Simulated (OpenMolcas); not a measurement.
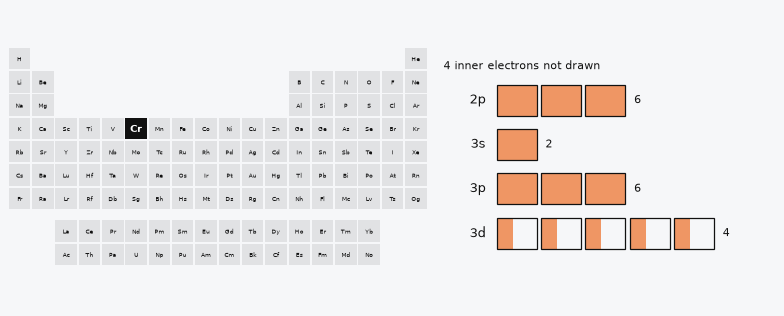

Left, the place of chromium in the periodic table; right, the outer shells of the leading configuration of the lowest level: a box for each of the 2l + 1 orbitals, shaded by the share of the shell that is filled, with the electron count at the right.

## Run report: Cr²⁺, multiconfigurational calculation (part 1 of 2)

System: Cr²⁺, among 6 point charges of −2 e at 2.08 Å, octahedron (Oh), whose field is part of the energies.
Method: state-averaged CASSCF, active space 4 electrons in the shell 3d, basis ANO-RCC-VTZP, DKH2 scalar Hamiltonian, spin-orbit coupling by RASSI with atomic mean-field integrals (OpenMolcas).

## The input
```
&GATEWAY
Coord
1

Cr 0.0 0.0 0.0
Basis=ANO-RCC-VTZP
Group=XYZ
NoMove
AngMom=0.0 0.0 0.0
AMFI
XField
3 Angstrom 0
2.080000 0.000000 0.000000 -2.000000
0.000000 2.080000 0.000000 -2.000000
0.000000 0.000000 2.080000 -2.000000
&SEWARD
&RASSCF
FileOrb=start.orb
Symmetry=1
Spin=5
nActEl=4 0 0
Inactive=3 6
Ras2=5 0
CIRoot=5 5 1
SDav=5
CIMx=300
Iter=120 100
PrWF=0.3
OrbListing=Nothing
MaxOrb=0
SupSym
1
15 4 5 6 7 8 12 13 14 15 16 17 18 19 20 21
0
>>> COPY $Project.JobIph JOB001
&RASSCF
FileOrb=start.orb
Symmetry=1
Spin=3
nActEl=4 0 0
Inactive=3 6
Ras2=5 0
CIRoot=45 45 1
SDav=45
CIMx=300
Iter=120 100
PrWF=0.3
OrbListing=Nothing
MaxOrb=0
SupSym
1
15 4 5 6 7 8 12 13 14 15 16 17 18 19 20 21
0
>>> COPY $Project.JobIph JOB002
&RASSCF
FileOrb=start.orb
Symmetry=1
Spin=1
nActEl=4 0 0
Inactive=3 6
Ras2=5 0
CIRoot=50 50 1
SDav=50
CIMx=300
Iter=120 100
PrWF=0.3
OrbListing=Nothing
MaxOrb=0
SupSym
1
15 4 5 6 7 8 12 13 14 15 16 17 18 19 20 21
0
>>> COPY $Project.JobIph JOB003
&RASSI
NrOfJobIphs=3 5 45 50
1 2 3 4 5
1 2 3 4 5 6 7 8 9 10 11 12 13 14 15 16 17 18 19 20 21 22 23 24 25 26 27
28 29 30 31 32 33 34 35 36 37 38 39 40 41 42 43 44 45
1 2 3 4 5 6 7 8 9 10 11 12 13 14 15 16 17 18 19 20 21 22 23 24 25 26 27
28 29 30 31 32 33 34 35 36 37 38 39 40 41 42 43 44 45 46 47 48 49 50
IphNames
JOB001
JOB002
JOB003
EJob
SpinOrbit
DIPRint=1.0
SOCoupling=1000.0
Subsets=2
Property=9
'ANGMOM' 1 'ANGMOM' 2 'ANGMOM' 3 'MLTPL  1' 1 'MLTPL  1' 2 'MLTPL  1' 3
'AMFI' 1 'AMFI' 2 'AMFI' 3
SOProperty=3
'ANGMOM' 1 'ANGMOM' 2 'ANGMOM' 3
```

The file start.orb holds starting orbitals from an earlier step. A driver script formed the levels outside the program, from RASSI's spin-orbit matrix and the active-space energies, averaged over the components of each term or state.

Hardware: 1 thread of Arm Neoverse V1, 24 GiB of memory available, shared host.

Run as:
```bash
OMP_NUM_THREADS=1 MOLCAS_MEM=1689 MOLCAS_PROJECT=a pymolcas a.inp > a.log  # once for each step of the input, in one work folder
```

## The program's output (extracts)
```
--- SEWARD ---
Basis set label: CR.ANO-RCC...6S5P3D2F1G.

      Electronic valence basis set:
      ------------------
      Associated Effective Charge  24.000000 au
      Associated Actual Charge     24.000000 au
      Nuclear Model: Point charge

      Shell  nPrim  nBasis  Cartesian Spherical Contaminant
         s      21       6        X
         p      15       5        X
         d      10       3                 X
         f       6       2                 X
         g       4       1                 X
                  Relativistic Douglas-Kroll-Hess integrals:
                    - DKH order of Hamiltonian: 2
                    - DKH order of Properties : 0
                  Atomic mean-field integrals
--- RASSCF ---
Wave function specifications:
      -----------------------------

      Number of closed shell electrons          18
      Number of electrons in active shells       4
      Max number of holes in RAS1 space          0
      Max nr of electrons in RAS3 space          0
      Number of inactive orbitals                9
      Number of active orbitals                  5
      Number of secondary orbitals              45
      Spin quantum number                      2.0
      State symmetry                             1
Orbital specifications:
      -----------------------

      Symmetry species                           1   2
                                                ag  au
      Frozen orbitals                            0   0
      Inactive orbitals                          3   6
      Active orbitals                            5   0
      RAS1 orbitals                              0   0
      RAS2 orbitals                              5   0
      RAS3 orbitals                              0   0
      Secondary orbitals                        22  23
      Deleted orbitals                           0   0
      Number of basis functions                 30  29
      Number of CSFs                             5
      Number of root(s) required                 5
      Iter CI   SX   CI       RASSCF       Energy    max ROT     max BLB   max BLB  Level Ln srch  Step   QN
          iter iter root      energy       change     param      element    value   shift minimum  type update
 Nr of preliminary CI iterations:   1
      Total energies have been shifted. Add                -1000.00 au
        1   1   12    0   -54.90775781    0.00E+00   1.90E-01*   4  10 2 -1.67E-01*  0.00   0.00    SX    NO
        2   1   12    0   -54.95984320   -5.21E-02*  1.50E-01*   6  12 2  1.73E-01*  0.00   0.00    SX    NO
        3   1   12    0   -54.95476901    5.07E-03* -1.41E-01*   6  12 2 -1.39E-01*  0.00   0.00    SX    NO
        4   1   12    0   -54.96865606   -1.39E-02*  1.28E-01*   6  12 2  1.27E-01*  0.00   0.00    SX    NO
        5   1   12    0   -54.96378780    4.87E-03* -3.95E-02    6  12 2 -1.16E-01*  0.00   0.48    LS   YES
        6   1   12    0   -54.98150129   -1.77E-02* -5.04E-02    6  12 2 -3.88E-02*  0.00   1.70    SX   YES
        7   1   12    0   -54.98428137   -2.78E-03*  1.59E-02    5  11 2  3.05E-02*  0.00   0.66    QN   YES
        8   1   10    0   -54.98533867   -1.06E-03* -1.57E-03    4  12 1  1.02E-03*  0.00   0.96    QN   YES
        9   1    9    0   -54.98534453   -5.86E-06*  1.56E-04    4  17 1 -2.74E-04*  0.00   1.09    QN   YES
       10   1    8    0   -54.98534474   -2.06E-07*  2.33E-05    3  10 1  5.38E-05   0.00   0.96    QN   YES
       11   1    6    0   -54.98534474   -2.72E-09  -2.64E-06    3  10 1  3.77E-06   0.00   1.01    QN   YES
      Convergence after 11 iterations
       12   1    6    0   -54.98534474   -2.52E-11  -2.64E-06    8  21 1 -7.02E-07   0.00   1.01    QN   YES
      Natural orbitals and occupation numbers for root  1
      sym 1:   1.000000   1.000000   1.000000   0.000000   1.000000
      Natural orbitals and occupation numbers for root  2
      sym 1:   1.000000   1.000000  -0.000000   1.000000   1.000000
      Natural orbitals and occupation numbers for root  3
      sym 1:  -0.000000   1.000000   1.000000   1.000000   1.000000
::    RASSCF root number  1 Total energy:  -1054.99948549
::    RASSCF root number  2 Total energy:  -1054.99948549
::    RASSCF root number  3 Total energy:  -1054.97591757
::    RASSCF root number  4 Total energy:  -1054.97591757
::    RASSCF root number  5 Total energy:  -1054.97591757
--- RASSCF ---
Wave function specifications:
      -----------------------------

      Number of closed shell electrons          18
      Number of electrons in active shells       4
      Max number of holes in RAS1 space          0
      Max nr of electrons in RAS3 space          0
      Number of inactive orbitals                9
      Number of active orbitals                  5
      Number of secondary orbitals              45
      Spin quantum number                      1.0
      State symmetry                             1
Orbital specifications:
      -----------------------

      Symmetry species                           1   2
                                                ag  au
      Frozen orbitals                            0   0
      Inactive orbitals                          3   6
      Active orbitals                            5   0
      RAS1 orbitals                              0   0
      RAS2 orbitals                              5   0
      RAS3 orbitals                              0   0
      Secondary orbitals                        22  23
      Deleted orbitals                           0   0
      Number of basis functions                 30  29
      Number of CSFs                            45
      Number of root(s) required                45
      Iter CI   SX   CI       RASSCF       Energy    max ROT     max BLB   max BLB  Level Ln srch  Step   QN
          iter iter root      energy       change     param      element    value   shift minimum  type update
 Nr of preliminary CI iterations:   1
      Total energies have been shifted. Add                -1000.00 au
        1   1   10    0   -54.84752446    0.00E+00  -4.16E-02    6  14 1 -1.67E-02*  0.00   0.00    SX    NO
        2   1   13    0   -54.84794047   -4.16E-04*  3.48E-02    4  12 2 -3.03E-02*  0.00   0.00    SX    NO
        3   1   14    0   -54.84803822   -9.77E-05*  3.55E-02    4  12 2  2.88E-02*  0.00   0.00    SX    NO
        4   1   13    0   -54.84786269    1.76E-04*  3.57E-02    4  12 2 -3.05E-02*  0.00   0.00    SX    NO
        5   1   14    0   -54.84794075   -7.81E-05*  3.18E-02    4  12 2  3.10E-02*  0.00   0.50    SX   YES
        6   1   13    0   -54.84839203   -4.51E-04*  2.54E-02    4  12 2 -2.36E-02*  0.00   0.56    SX   YES
        7   1   13    0   -54.84871329   -3.21E-04*  2.08E-02    4  12 2  1.95E-02*  0.00   0.56    SX   YES
        8   1   12    0   -54.84882467   -1.11E-04*  1.82E-02    4  12 2 -1.65E-02*  0.00   0.53    SX   YES
        9   1   13    0   -54.84893276   -1.08E-04*  1.60E-02    4  12 2  1.45E-02*  0.00   0.54    SX   YES
       10   1   12    0   -54.84897822   -4.55E-05* -1.45E-02    4  12 2 -1.29E-02*  0.00   0.52    SX   YES
        ...
       68   1   11    0   -54.84920273    7.35E-09   2.73E-03    4  12 2 -3.33E-03*  0.00   0.50    SX   YES
       69   1   10    0   -54.84921582   -1.31E-05*  7.79E-04    4  12 2  1.34E-03*  0.00   0.71    QN   YES
       70   1    5    0   -54.84921831   -2.49E-06*  4.16E-06    5  13 1  2.56E-06   0.00   1.00    QN   YES
       71   1    3    0   -54.84921831   -3.59E-11   2.32E-07    2  10 2  6.99E-07   0.00   0.97    QN   YES
      Convergence after 71 iterations
       72   1    3    0   -54.84921831   -2.27E-13   2.32E-07    2  10 2 -3.17E-07   0.00   0.97    QN   YES
      Natural orbitals and occupation numbers for root  1
      sym 1:   0.999354   1.810391   0.042831   1.000296   0.147128
      Natural orbitals and occupation numbers for root  2
      sym 1:   1.830652   1.015767   0.128792   0.978783   0.046006
      Natural orbitals and occupation numbers for root  3
      sym 1:   1.831179   1.015035   0.127822   0.979445   0.046520
::    RASSCF root number  1 Total energy:  -1054.92592148
::    RASSCF root number  2 Total energy:  -1054.92592148
::    RASSCF root number  3 Total energy:  -1054.92592148
::    RASSCF root number  4 Total energy:  -1054.90852742
::    RASSCF root number  5 Total energy:  -1054.90852742
::    RASSCF root number  6 Total energy:  -1054.90646046
::    RASSCF root number  7 Total energy:  -1054.90646046
::    RASSCF root number  8 Total energy:  -1054.90646046
::    RASSCF root number  9 Total energy:  -1054.90390473
::    RASSCF root number 10 Total energy:  -1054.90390473
::    RASSCF root number 11 Total energy:  -1054.90390473
::    RASSCF root number 12 Total energy:  -1054.89628266
::    RASSCF root number 13 Total energy:  -1054.89064326
::    RASSCF root number 14 Total energy:  -1054.88434372
::    RASSCF root number 15 Total energy:  -1054.88434372
::    RASSCF root number 16 Total energy:  -1054.88434372
::    RASSCF root number 17 Total energy:  -1054.87901368
::    RASSCF root number 18 Total energy:  -1054.87901368
::    RASSCF root number 19 Total energy:  -1054.87901368
::    RASSCF root number 20 Total energy:  -1054.87773464
::    RASSCF root number 21 Total energy:  -1054.87773464
::    RASSCF root number 22 Total energy:  -1054.86971907
::    RASSCF root number 23 Total energy:  -1054.86971907
::    RASSCF root number 24 Total energy:  -1054.86971907
::    RASSCF root number 25 Total energy:  -1054.85334680
::    RASSCF root number 26 Total energy:  -1054.85334680
::    RASSCF root number 27 Total energy:  -1054.85334680
::    RASSCF root number 28 Total energy:  -1054.85315263
::    RASSCF root number 29 Total energy:  -1054.85315263
::    RASSCF root number 30 Total energy:  -1054.85315263
--- RASSCF ---
Wave function specifications:
      -----------------------------

      Number of closed shell electrons          18
      Number of electrons in active shells       4
      Max number of holes in RAS1 space          0
      Max nr of electrons in RAS3 space          0
      Number of inactive orbitals                9
      Number of active orbitals                  5
      Number of secondary orbitals              45
      Spin quantum number                      0.0
      State symmetry                             1
Orbital specifications:
      -----------------------

      Symmetry species                           1   2
                                                ag  au
      Frozen orbitals                            0   0
      Inactive orbitals                          3   6
      Active orbitals                            5   0
      RAS1 orbitals                              0   0
      RAS2 orbitals                              5   0
      RAS3 orbitals                              0   0
      Secondary orbitals                        22  23
      Deleted orbitals                           0   0
      Number of basis functions                 30  29
      Number of CSFs                            50
      Number of root(s) required                50
      Iter CI   SX   CI       RASSCF       Energy    max ROT     max BLB   max BLB  Level Ln srch  Step   QN
          iter iter root      energy       change     param      element    value   shift minimum  type update
 Nr of preliminary CI iterations:   1
      Total energies have been shifted. Add                -1000.00 au
        1   1    9    0   -54.78200947    0.00E+00   1.57E-02    6  14 1 -8.33E-03*  0.00   0.00    SX    NO
        2   1   12    0   -54.78214119   -1.32E-04* -1.32E-02    6  11 2 -1.50E-02*  0.00   0.00    SX    NO
        3   1   12    0   -54.78214399   -2.80E-06*  1.36E-02    6  11 2  1.43E-02*  0.00   0.00    SX    NO
        4   1   12    0   -54.78211307    3.09E-05* -1.38E-02    6  11 2 -1.53E-02*  0.00   0.00    SX    NO
        5   1   12    0   -54.78210975    3.32E-06*  9.43E-03    6  11 2  1.56E-02*  0.00   0.50    SX   YES
        6   1   11    0   -54.78239718   -2.87E-04*  2.47E-03    6  11 2 -5.47E-03*  0.00   0.73    QN   YES
        7   1    8    0   -54.78244104   -4.39E-05*  1.22E-04    6  11 2 -1.58E-04*  0.00   1.04    QN   YES
        8   1    6    0   -54.78244111   -6.72E-08* -4.75E-06    3  11 2  6.16E-06   0.00   0.99    QN   YES
        9   1    5    0   -54.78244111   -1.38E-10  -4.69E-07    6  11 2  2.36E-06   0.00   0.92    QN   YES
      Convergence after  9 iterations
       10   1    5    0   -54.78244111   -6.82E-12  -4.69E-07    3  10 1  1.96E-07   0.00   0.92    QN   YES
      Natural orbitals and occupation numbers for root  1
      sym 1:   0.937236   1.052901   0.106776   0.132022   1.771065
      Natural orbitals and occupation numbers for root  2
      sym 1:   1.822859   0.919500   0.132023   1.067467   0.058150
      Natural orbitals and occupation numbers for root  3
      sym 1:   1.227324   1.789412   0.124578   0.067642   0.791045
::    RASSCF root number  1 Total energy:  -1054.88211800
::    RASSCF root number  2 Total energy:  -1054.88211800
::    RASSCF root number  3 Total energy:  -1054.88211800
::    RASSCF root number  4 Total energy:  -1054.87945419
::    RASSCF root number  5 Total energy:  -1054.87945419
::    RASSCF root number  6 Total energy:  -1054.86543534
::    RASSCF root number  7 Total energy:  -1054.86472263
::    RASSCF root number  8 Total energy:  -1054.86366134
::    RASSCF root number  9 Total energy:  -1054.86366134
::    RASSCF root number 10 Total energy:  -1054.86366134
::    RASSCF root number 11 Total energy:  -1054.85879706
::    RASSCF root number 12 Total energy:  -1054.85879706
::    RASSCF root number 13 Total energy:  -1054.85879706
::    RASSCF root number 14 Total energy:  -1054.84062361
::    RASSCF root number 15 Total energy:  -1054.84062361
::    RASSCF root number 16 Total energy:  -1054.84040353
::    RASSCF root number 17 Total energy:  -1054.84040353
::    RASSCF root number 18 Total energy:  -1054.84040353
::    RASSCF root number 19 Total energy:  -1054.82687465
::    RASSCF root number 20 Total energy:  -1054.82548893
::    RASSCF root number 21 Total energy:  -1054.82548893
::    RASSCF root number 22 Total energy:  -1054.81474670
::    RASSCF root number 23 Total energy:  -1054.81474670
::    RASSCF root number 24 Total energy:  -1054.81474670
::    RASSCF root number 25 Total energy:  -1054.80032989
::    RASSCF root number 26 Total energy:  -1054.80032989
::    RASSCF root number 27 Total energy:  -1054.80032989
::    RASSCF root number 28 Total energy:  -1054.78869132
::    RASSCF root number 29 Total energy:  -1054.78492786
::    RASSCF root number 30 Total energy:  -1054.78492786
```

(Continued in part 2.) Outcome of the run: converged.

Time and hardware: the OpenMolcas run behind this needed 39 s (wall time) on one thread of Arm Neoverse V1. The machine was shared with other jobs.
